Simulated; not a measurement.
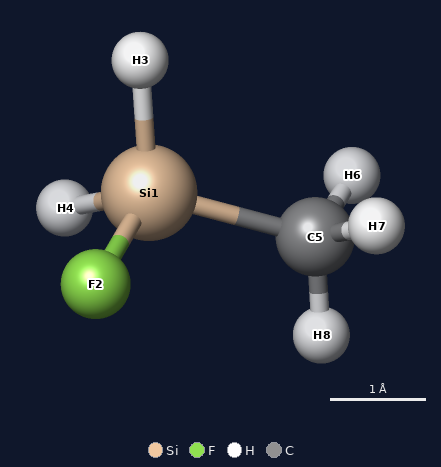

Fig. 1: The starting structure (ball-and-stick view, seen at a tilt; atoms are numbered from 1 in the order of the input). Bond lengths as drawn: C–H 1.09 Å, C–Si 1.85 Å, F–Si 1.60 Å and H–Si 1.48 to 1.49 Å.

# Geometry relaxation, with input and output: CH$_{5}$FSi

CH$_{5}$FSi, computed with RKS PBE0-D4/def2-TZVP.

Figures and captions count atoms from 1; the log counts them from 0 in places.

### Log
```
Functional definition: PBE0
  name "PBE0"
  cite "Adamo & Barone, J. Chem. Phys. 110, 6158 (1999) doi:10.1063/1.478522"
  cite "Perdew, Burke & Ernzerhof, Phys. Rev. Lett. 77, 3865 (1996) doi:10.1103/PhysRevLett.77.3865"
  parent pbe
  parameter a = 0.25
  parameter kappa = 0.804
  parameter beta = 0.06672455060314922
  exchange = (1 - a)*pbe_x(kappa = kappa, mu = beta*pi^2/3) + a*exact_x
  correlation = pbe_c(beta = beta)
824 factors; their error is unknown
mean field evaluation 1: about -11703.8209 eV, gradient 5.4e1 eV
mean field evaluation 2: about -11701.3987 eV, gradient 6.3e1 eV
mean field evaluation 4: about -11709.4565 eV, gradient 3.2e0 eV
mean field evaluation 8: about -11709.4768 eV, gradient 3.8e-2 eV
mean field evaluation 16: about -11709.5168 eV, gradient 5.6e-5 eV
mean field -11709.51684058 eV, -430.3168068956 hartree, gradient 5.6e-5 eV, S^2 0.000000; 0 other end points of the search recorded, 0 dependent functions left out
the calculation of the forces begins
reference -11709.51686719 eV, -430.3168078738 hartree; 17, 17 occupied and 112, 112 virtual orbitals, 824 factors
relax step   1: F+E_penalty+E_count = -11709.60776149 eV  Δ(F+E_penalty+E_count) = +0.000e0 eV  max|allowed force component| = 5.334e-2 eV/Å  Δτ_max = 0.0000 Å  (24 SCF iters, accepted)
these checks for a lower state are left out or cut short: starts, cluster_reference, orbital_swaps, neighbouring_geometries, increment
824 factors; their error is unknown
mean field -11709.51692071 eV, -430.3168098406 hartree, gradient 1.2e-5 eV, S^2 0.000000; 0 other end points of the search recorded, 0 dependent functions left out
the calculation of the forces begins
reference -11709.51694734 eV, -430.3168108191 hartree; 17, 17 occupied and 112, 112 virtual orbitals, 824 factors
relax step   2: F+E_penalty+E_count = -11709.60785230 eV  Δ(F+E_penalty+E_count) = -9.081e-5 eV  max|allowed force component| = 8.252e-3 eV/Å  Δτ_max = 0.0039 Å  (22 SCF iters, accepted)
these checks for a lower state are left out or cut short: starts, cluster_reference, orbital_swaps, neighbouring_geometries, increment
824 factors; their error is unknown
mean field -11709.51693718 eV, -430.3168104457 hartree, gradient 9.3e-6 eV, S^2 0.000000; 0 other end points of the search recorded, 0 dependent functions left out
the calculation of the forces begins
reference -11709.51696381 eV, -430.3168114243 hartree; 17, 17 occupied and 112, 112 virtual orbitals, 824 factors
relax step   3: F+E_penalty+E_count = -11709.60786261 eV  Δ(F+E_penalty+E_count) = -1.031e-5 eV  max|allowed force component| = 4.451e-3 eV/Å  Δτ_max = 0.0013 Å  (20 SCF iters, accepted)
824 factors; their error is unknown
mean field evaluation 32: about -11701.3831 eV, gradient 6.3e1 eV
```

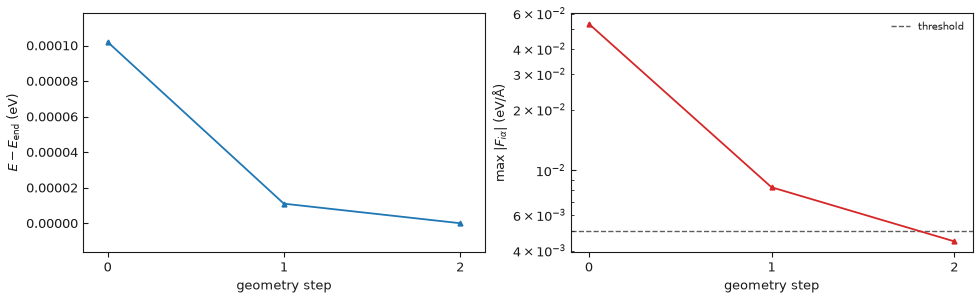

Fig. 2: Progress of the relaxation, step by step (the first geometry is step 0 here and step 1 in the log). The atoms keep their places after the best rigid fit (all moves are under 0.005 Å). The energy falls by next to nothing (0.0 eV) in 2 geometry steps. The largest force component goes from 0.053 to 0.0045 eV/Å.

```
mean field -11709.51693718 eV, -430.3168104457 hartree, gradient 9.8e-6 eV, S^2 0.000000; 1 other end points of the search recorded, 0 dependent functions left out
the calculation of the forces begins
reference -11709.51696381 eV, -430.3168114243 hartree; 17, 17 occupied and 112, 112 virtual orbitals, 824 factors
Total energy: -11709.60788924 eV, -430.3201528723 hartree
Atom 0 at    -1.055188    -1.005839     0.901953 Å, force    -0.002609     0.003504     0.001992 eV/Å
Atom 1 at    -0.688384    -2.297949     0.024981 Å, force     0.001543    -0.004451    -0.002508 eV/Å
Atom 2 at    -2.134069    -1.402485     1.841895 Å, force    -0.000690     0.000855    -0.000764 eV/Å
Atom 3 at    -1.560442     0.032208    -0.031863 Å, force    -0.000070    -0.000619     0.000132 eV/Å
Atom 4 at     0.454746    -0.427286     1.807419 Å, force     0.000640     0.000097     0.001719 eV/Å
Atom 5 at     0.216190     0.458694     2.402827 Å, force     0.000518     0.000089     0.000969 eV/Å
Atom 6 at     0.827841    -1.199726     2.483595 Å, force     0.000576    -0.000168    -0.000571 eV/Å
Atom 7 at     1.253532    -0.162626     1.111042 Å, force     0.000092     0.000694    -0.000970 eV/Å
Dipole moment:     0.092573     0.263955     0.230391 e Å
```

### Trajectory as extended XYZ (Å, eV, eV/Å), 3 frames, from step=1 to step=3
```
8
Properties=species:S:1:pos:R:3:forces:R:3 step=1 energy=-11709.60776
Si   -1.0531   -1.0065    0.9022   -0.0533   0.0254  -0.0177
F    -0.6887   -2.2978    0.0234    0.0121  -0.0079  -0.0013
H    -2.1340   -1.4022    1.8403    0.0074  -0.0056   0.0080
H    -1.5636    0.0319   -0.0300    0.0181  -0.0089   0.0063
C     0.4556   -0.4271    1.8077    0.0014  -0.0060   0.0057
H     0.2167    0.4600    2.4013   -0.0010  -0.0017   0.0024
H     0.8266   -1.1994    2.4852    0.0065   0.0039   0.0006
H     1.2548   -0.1639    1.1117    0.0087   0.0007  -0.0039
8
Properties=species:S:1:pos:R:3:forces:R:3 step=2 energy=-11709.60785
Si   -1.0551   -1.0058    0.9020   -0.0081   0.0083  -0.0014
F    -0.6883   -2.2975    0.0246    0.0020  -0.0075  -0.0046
H    -2.1332   -1.4032    1.8426   -0.0016   0.0021  -0.0031
H    -1.5603    0.0328   -0.0317   -0.0001  -0.0055   0.0045
C     0.4546   -0.4273    1.8073    0.0029  -0.0005   0.0041
H     0.2159    0.4591    2.4020    0.0012   0.0009   0.0024
H     0.8270   -1.1996    2.4840    0.0016   0.0009  -0.0001
H     1.2536   -0.1634    1.1111    0.0020   0.0013  -0.0018
8
Properties=species:S:1:pos:R:3:forces:R:3 step=3 energy=-11709.60786
Si   -1.0552   -1.0058    0.9020   -0.0026   0.0035   0.0020
F    -0.6884   -2.2979    0.0250    0.0015  -0.0045  -0.0025
H    -2.1341   -1.4025    1.8419   -0.0007   0.0009  -0.0008
H    -1.5604    0.0322   -0.0319   -0.0001  -0.0006   0.0001
C     0.4547   -0.4273    1.8074    0.0006   0.0001   0.0017
H     0.2162    0.4587    2.4028    0.0005   0.0001   0.0010
H     0.8278   -1.1997    2.4836    0.0006  -0.0002  -0.0006
H     1.2535   -0.1626    1.1110    0.0001   0.0007  -0.0010
```

This output came from the following input.

### Input file
```yaml
crystal:
  periodic: [false, false, false]
  atoms:
    - {symbol: Si, position_ang: [-1.053108, -1.006528, 0.902246]}
    - {symbol: F, position_ang: [-0.688742, -2.297784, 0.023420]}
    - {symbol: H, position_ang: [-2.134027, -1.402222, 1.840270]}
    - {symbol: H, position_ang: [-1.563592, 0.031851, -0.029959]}
    - {symbol: C, position_ang: [0.455592, -0.427060, 1.807712]}
    - {symbol: H, position_ang: [0.216742, 0.460003, 2.401320]}
    - {symbol: H, position_ang: [0.826566, -1.199404, 2.485169]}
    - {symbol: H, position_ang: [1.254795, -0.163865, 1.111671]}
basis:
  gaussian: {orbitals: def2-TZVP}
hamiltonian: {xc: pbe0, dispersion: d4}
relax: {f_tol: 0.005, max_steps: 200}
```

Launch command:
```bash
dft run in.yaml --threads 8 --pin off --events-out ev --progress --plain --max-ram 19148MiB
```

### Summary

```csv
quantity,value
outcome,converged
total energy,−11709.6079 eV
mean-field energy,−11709.5170 eV
dispersion energy,−0.0909 eV
SCF solution under orbital rotations,stable
largest force (length of the vector) at the end,0.005 eV/Å
dipole moment,1.74 D
hardware,"8 threads of AMD EPYC, 31 GiB of memory available, shared host"
wall time,1.2 s (CPU time 6.8 s)
peak memory,0.57 GiB
```
